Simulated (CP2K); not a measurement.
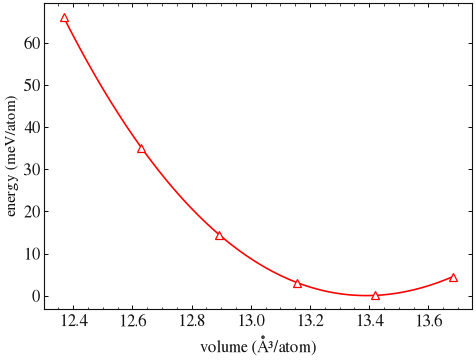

The plot gives the computed energy against volume for CoMo, space group P-6m2 (No. 187).

Structure:
```cif
data_structure
_symmetry_space_group_name_H-M 'P 1'
_symmetry_Int_Tables_number 1
_cell_length_a 2.6949
_cell_length_b 2.6949
_cell_length_c 4.1836
_cell_angle_alpha 90.000
_cell_angle_beta 90.000
_cell_angle_gamma 120.000
_cell_volume 26.31
loop_
_atom_site_label
_atom_site_type_symbol
_atom_site_fract_x
_atom_site_fract_y
_atom_site_fract_z
_atom_site_occupancy
Mo1 Mo 0.33333 0.66667 0.00000 1
Co1 Co 0.66667 0.33333 0.50000 1
```

Computed with CP2K 2026.2: DFT in Gaussian orbitals with a plane-wave density, collinear spins; energies at scaled volumes of the given cell, shape and fractions fixed, counted from the fit's minimum, third-order Birch-Murnaghan fit. Level: PBE, collinear spin.

k mesh 11×11×7; occupations Fermi–Dirac; smearing width 0.05 eV; potentials GTH PBE with UZH TZVP basis; density cutoff 11560 eV; program settings ngrids 5, basis sets Mo TZVP-MOLOPT-PBE-GTH-q14, basis sets Co TZVP-MOLOPT-PBE-GTH-q17, cutoff ry 850 Ry, rel cutoff ry 60 Ry.

From this curve and the settings, what does the calculation give for the pressure at the same points?

The pressure falls from 22.21 GPa at volume 12.37 Å³/atom to −4.81 GPa at 13.68 Å³/atom, and changes sign near 13.39 Å³/atom.

```
volume (Å³/atom)  pressure (GPa)
           12.37           22.21
           12.63           15.60
           12.89            9.65
           13.16            4.29
           13.42           -0.51
           13.68           -4.81
```

Note: shape and atomic fractions are frozen while scaling, which makes layered, chain and framework solids too stiff.

Time and hardware: the PBE equation of state behind this (2 atoms in its input) needed 39 min on one thread of AMD EPYC 9R45 (Zen 5). The host was shared with other jobs, which can slow a run.
